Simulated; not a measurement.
# Preparing CdS (P6_3mc) as a host crystal, part 2 of 2

Before any defect goes in: CdS (P6_3mc) at rest, and how it screens a charge.

Plane-wave PAW DFT, r2SCAN; relaxation of the host's cell and atoms; PAW set soft_1 (the session's first sound run).

So far. Step 3 (Dielectric tensors of the host): The principal values of the electronic dielectric tensor are 6.29, 6.29 and 6.38. The principal values of the static dielectric tensor are 9.82, 9.82 and 10.49.

## Step 6: Defect free supercell relaxed from its symmetric sites

This cell, the one that will hold the defects, is built from the relaxed host. Its coarser k-points can move the atoms a little, so it is relaxed from the symmetric sites, as the reference for the test of stability.

This step: plane-wave PAW DFT, r2SCAN; relaxation of the defect-free supercell from its symmetric sites; PAW set soft_1.

The input, pristine.symmetric/input.yaml:

```yaml
crystal:
  lattice:
    - [12.4916781419, -8.65e-08, 0.0]
    - [-6.245838996, 10.81811065, 0.0]
    - [0.0, 0.0, 13.5350159308]
  atoms:
    - { symbol: Cd, position: [0.2222222222, 0.1111111111, 0.2500526124] }
    - { symbol: Cd, position: [0.1111111111, 0.2222222222, 5.26124e-05] }
    - { symbol: S, position: [0.2222222222, 0.1111111111, 0.4384473876] }
    - { symbol: S, position: [0.1111111111, 0.2222222222, 0.1884473876] }
    - { symbol: Cd, position: [0.2222222222, 0.1111111111, 0.7500526124] }
    - { symbol: Cd, position: [0.1111111111, 0.2222222222, 0.5000526124] }
    - { symbol: S, position: [0.2222222222, 0.1111111111, 0.9384473876] }
    - { symbol: S, position: [0.1111111111, 0.2222222222, 0.6884473876] }
    - { symbol: Cd, position: [0.2222222222, 0.4444444444, 0.2500526124] }
    - { symbol: Cd, position: [0.1111111111, 0.5555555556, 5.26124e-05] }
    - { symbol: S, position: [0.2222222222, 0.4444444444, 0.4384473876] }
    - { symbol: S, position: [0.1111111111, 0.5555555556, 0.1884473876] }
    - { symbol: Cd, position: [0.2222222222, 0.4444444444, 0.7500526124] }
    - { symbol: Cd, position: [0.1111111111, 0.5555555556, 0.5000526124] }
    - { symbol: S, position: [0.2222222222, 0.4444444444, 0.9384473876] }
    - { symbol: S, position: [0.1111111111, 0.5555555556, 0.6884473876] }
    - { symbol: Cd, position: [0.2222222222, 0.7777777778, 0.2500526124] }
    - { symbol: Cd, position: [0.1111111111, 0.8888888889, 5.26124e-05] }
    - { symbol: S, position: [0.2222222222, 0.7777777778, 0.4384473876] }
    - { symbol: S, position: [0.1111111111, 0.8888888889, 0.1884473876] }
    - { symbol: Cd, position: [0.2222222222, 0.7777777778, 0.7500526124] }
    - { symbol: Cd, position: [0.1111111111, 0.8888888889, 0.5000526124] }
    - { symbol: S, position: [0.2222222222, 0.7777777778, 0.9384473876] }
    - { symbol: S, position: [0.1111111111, 0.8888888889, 0.6884473876] }
    - { symbol: Cd, position: [0.5555555556, 0.1111111111, 0.2500526124] }
    - { symbol: Cd, position: [0.4444444444, 0.2222222222, 5.26124e-05] }
    - { symbol: S, position: [0.5555555556, 0.1111111111, 0.4384473876] }
    - { symbol: S, position: [0.4444444444, 0.2222222222, 0.1884473876] }
    - { symbol: Cd, position: [0.5555555556, 0.1111111111, 0.7500526124] }
    - { symbol: Cd, position: [0.4444444444, 0.2222222222, 0.5000526124] }
    - { symbol: S, position: [0.5555555556, 0.1111111111, 0.9384473876] }
    - { symbol: S, position: [0.4444444444, 0.2222222222, 0.6884473876] }
    - { symbol: Cd, position: [0.5555555556, 0.4444444444, 0.2500526124] }
    - { symbol: Cd, position: [0.4444444444, 0.5555555556, 5.26124e-05] }
    - { symbol: S, position: [0.5555555556, 0.4444444444, 0.4384473876] }
    - { symbol: S, position: [0.4444444444, 0.5555555556, 0.1884473876] }
    - { symbol: Cd, position: [0.5555555556, 0.4444444444, 0.7500526124] }
    - { symbol: Cd, position: [0.4444444444, 0.5555555556, 0.5000526124] }
    - { symbol: S, position: [0.5555555556, 0.4444444444, 0.9384473876] }
    - { symbol: S, position: [0.4444444444, 0.5555555556, 0.6884473876] }
    - { symbol: Cd, position: [0.5555555556, 0.7777777778, 0.2500526124] }
    - { symbol: Cd, position: [0.4444444444, 0.8888888889, 5.26124e-05] }
    - { symbol: S, position: [0.5555555556, 0.7777777778, 0.4384473876] }
    - { symbol: S, position: [0.4444444444, 0.8888888889, 0.1884473876] }
    - { symbol: Cd, position: [0.5555555556, 0.7777777778, 0.7500526124] }
    - { symbol: Cd, position: [0.4444444444, 0.8888888889, 0.5000526124] }
    - { symbol: S, position: [0.5555555556, 0.7777777778, 0.9384473876] }
    - { symbol: S, position: [0.4444444444, 0.8888888889, 0.6884473876] }
    - { symbol: Cd, position: [0.8888888889, 0.1111111111, 0.2500526124] }
    - { symbol: Cd, position: [0.7777777778, 0.2222222222, 5.26124e-05] }
    - { symbol: S, position: [0.8888888889, 0.1111111111, 0.4384473876] }
    - { symbol: S, position: [0.7777777778, 0.2222222222, 0.1884473876] }
    - { symbol: Cd, position: [0.8888888889, 0.1111111111, 0.7500526124] }
    - { symbol: Cd, position: [0.7777777778, 0.2222222222, 0.5000526124] }
    - { symbol: S, position: [0.8888888889, 0.1111111111, 0.9384473876] }
    - { symbol: S, position: [0.7777777778, 0.2222222222, 0.6884473876] }
    - { symbol: Cd, position: [0.8888888889, 0.4444444444, 0.2500526124] }
    - { symbol: Cd, position: [0.7777777778, 0.5555555556, 5.26124e-05] }
    - { symbol: S, position: [0.8888888889, 0.4444444444, 0.4384473876] }
    - { symbol: S, position: [0.7777777778, 0.5555555556, 0.1884473876] }
    - { symbol: Cd, position: [0.8888888889, 0.4444444444, 0.7500526124] }
    - { symbol: Cd, position: [0.7777777778, 0.5555555556, 0.5000526124] }
    - { symbol: S, position: [0.8888888889, 0.4444444444, 0.9384473876] }
    - { symbol: S, position: [0.7777777778, 0.5555555556, 0.6884473876] }
    - { symbol: Cd, position: [0.8888888889, 0.7777777778, 0.2500526124] }
    - { symbol: Cd, position: [0.7777777778, 0.8888888889, 5.26124e-05] }
    - { symbol: S, position: [0.8888888889, 0.7777777778, 0.4384473876] }
    - { symbol: S, position: [0.7777777778, 0.8888888889, 0.1884473876] }
    - { symbol: Cd, position: [0.8888888889, 0.7777777778, 0.7500526124] }
    - { symbol: Cd, position: [0.7777777778, 0.8888888889, 0.5000526124] }
    - { symbol: S, position: [0.8888888889, 0.7777777778, 0.9384473876] }
    - { symbol: S, position: [0.7777777778, 0.8888888889, 0.6884473876] }
basis:
  ecutwfc: 500
  xc_grid: 2
hamiltonian:
  xc: r2scan
  pseudopotentials: { kind: paw, paw: { folder: soft_1 } }
kpoints:
  mp_grid: { grid: [1, 1, 1], shift: [0.25, 0.25, 0.25] }
scf:
  occupations: { method: fermi_dirac, width: 0.01 }
  max_iter: 80
output:
  forces: true
relax:
  f_tol: 0.01
  max_steps: 60
  escape_saddle: false
checkpoint:
  write: "../pristine.symmetric.run"
  compress: false
  write_wavefunctions: false
  write_every: 100000
```

Command:

```console
dft run input.yaml --threads 32 --pin off --max-ram 56524MiB --backend cuda --events-out ev --progress --plain --runs-dir out --max-vram 78GiB
```

The program printed:

```text
[...]
Crystal: 72 atoms, lattice volume = 1829.073 Å³
Basis set: ecut = 500 eV, 46549 PW (Γ), exchange–correlation on 192×192×200 points (8 copies of the dense FFT grid, shifted against one another)
Bands: 562, of which v1, the nominal top of the filled ones, is band 468 counted from 1 (467 counted from 0)
[...]
k-points: 1
[...]
SCF iter   7: F=-330325.102042 eV  HF=-330325.102041 eV  |F-HF|=9.89e-7  |Δ(HF+E_count)|=   3.29e-5  Δρ=9.11e-6  dr2=1.90e-6  dr2_τ=7.46e-8  ethr=2.67e-10  ⟨swp⟩=3.0  Hψ=2114  notcnv=0
SCF 1 converged in 7 iterations: F = -330325.102042 eV  dr2 = 1.90e-6
[...]
relax step   1: F+E_penalty+E_count = -330325.10204164 eV  Δ(F+E_penalty+E_count) = +0.000e0 eV  max|allowed force component| = 1.741e-2 eV/Å  Δτ_max = 0.0000 Å  (7 SCF iters, dr2 threshold 2.50e-6 eV [...]
[...]
SCF iter   1: F=—  HF=-330325.050912 eV  |F-HF|=—  |Δ(HF+E_count)|=         —  Δρ=4.18e-4  dr2=1.97e-3  dr2_τ=7.17e-2  ethr=1.75e-7  ⟨swp⟩=3.0  Hψ=1593  notcnv=0  defer=70
automatic band count: iteration 1 solves 542 bands in place of 562: the levels show a gap, and the empty bands left out lie too high to hold charge; the band table lists the bands solved (type scf.n_e [...]
[...]
relax step   2: F+E_penalty+E_count = -330325.10455397 eV  Δ(F+E_penalty+E_count) = -2.512e-3 eV  max|allowed force component| = 7.701e-3 eV/Å  Δτ_max = 0.0043 Å  (6 SCF iters, accepted)
[...]
SCF 3 converged in 2 iterations: F = -330325.104554 eV  dr2 = 1.07e-8
SCF converged after 2 iterations
[...]
```

The job ended after 4.8 s (1 × NVIDIA GB200 with 32 threads of Arm Neoverse V2, shared host; peak memory 1.5 GiB; 11 s of CPU time).

Hardly anything moved in the relaxation; the energy changed by under 0.2 meV an atom.

## Step 7: Defect free supercell relaxed from displaced atoms

This step: plane-wave PAW DFT, r2SCAN; relaxation of the defect-free supercell from random displacements, a test of the host's stability; PAW set soft_1.

pristine.rattled/input.yaml, as its differences from pristine.symmetric/input.yaml of step 6:

```diff
@@ -93,6 +93,6 @@
   f_tol: 0.01
-  max_steps: 60
-  escape_saddle: false
+  max_steps: 120
+  random_displacement: { amplitude: 0.08, seed: 7235 }
 checkpoint:
-  write: "../pristine.symmetric.run"
+  write: "../pristine.rattled.run"
   compress: false
```

The program printed:

```text
[...]
Crystal: 72 atoms, lattice volume = 1829.073 Å³
Basis set: ecut = 500 eV, 46549 PW (Γ), exchange–correlation on 192×192×200 points (8 copies of the dense FFT grid, shifted against one another)
Bands: 562, of which v1, the nominal top of the filled ones, is band 468 counted from 1 (467 counted from 0)
[...]
k-points: 1
[...]
SCF 1 converged in 8 iterations: F = -330323.385944 eV  dr2 = 5.52e-7
[...]
relax step   1: F+E_penalty+E_count = -330323.38594425 eV  Δ(F+E_penalty+E_count) = +0.000e0 eV  max|allowed force component| = 1.093e0 eV/Å  Δτ_max = 0.0000 Å  (8 SCF iters, dr2 threshold 2.50e-6 eV, [...]
[...]
relax step   5: F+E_penalty+E_count = -330325.10564338 eV  Δ(F+E_penalty+E_count) = -1.022e-3 eV  max|allowed force component| = 7.594e-3 eV/Å  Δτ_max = 0.0121 Å  (7 SCF iters, accepted)
[...]
SCF 6 converged in 2 iterations: F = -330325.105643 eV  dr2 = 1.88e-8
SCF converged after 2 iterations
[...]
```

The job ended after 9.5 s (1 × NVIDIA GB200 with 32 threads; peak memory 1.5 GiB).

Relaxation path:

```tsv
step	energy less that of the first step (eV)	largest force component (eV/Å)
1	0.0000	1.0931
2	-1.5689	0.3035
3	-1.7186	0.0167
4	-1.7187	0.0185
5	-1.7197	0.0076
```

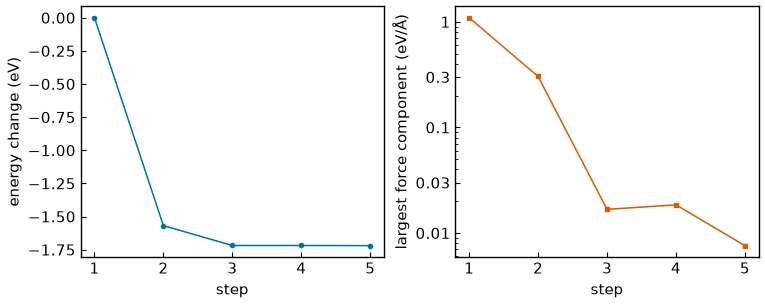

Energy and largest force along the relaxation.

The atoms that moved most (Å, from the sites as typed, ahead of the random displacement, the mean shift of all atoms taken out):

```tsv
atom	dx	dy	dz	length
Cd17	0.010	-0.003	-0.002	0.010
Cd22	-0.009	0.003	-0.002	0.010
Cd41	0.009	-0.003	-0.002	0.010
Cd65	0.009	-0.003	-0.002	0.010
Cd46	-0.009	0.003	-0.002	0.010
Cd21	0.009	-0.003	-0.002	0.010
Cd42	-0.009	0.003	-0.002	0.010
Cd18	-0.009	0.003	-0.002	0.010
```

The relaxation ends 24 meV an atom lower than the displaced start, with a largest force component of 0.0076 eV/Å.

## Step 8: What came out

```
primitive cell vectors, lengths                                      : 4.164, 4.164, 6.768 Å
electronic dielectric constant                                       : principal values (6.29, 6.29, 6.38)
static dielectric constant                                           : principal values (9.82, 9.82, 10.49)
gap on the k-mesh of the response run (PBEsol)                       : 1.03 eV
supercell relaxed in its symmetry less the displaced and relaxed one : 0.001 eV
energy an atom at one point at (¼, ¼, ¼) less that on the dense mesh : -0.011 eV
```

**Reading.** Step 7: The energy fell by 1.720 eV from the randomly displaced start; against the sites as typed, Cd17 ends farthest off, by 0.01 Å, once the mean shift is taken out. The displaced cell ends within 0.01 eV of the symmetric one relaxed in its symmetry, so no lower structure shows in this supercell. The k-mesh can miss the band edges, so this gap is an upper bound at this level. All at zero temperature.

[Logs are printed without paths, hosts, clocks, repeated set-up lines and the standing remarks that a program may print on its own settings, such as how far it seeks lower states.]

[Hosts, paths, dates, database ids (printed as entryN), source tags and the programs' standing remarks are cut or masked in the printed files.]

[Runs of the host that timed out are not shown.]

[For some hosts the program warned that the k-mesh of the response run may be too coarse for force constants and the static dielectric constant; such warnings are not always shown.]

[The program warned that the k-mesh of a response run behind this text may be too coarse: force constants, and the static dielectric constant and all else formed from them, are not shown converged.]
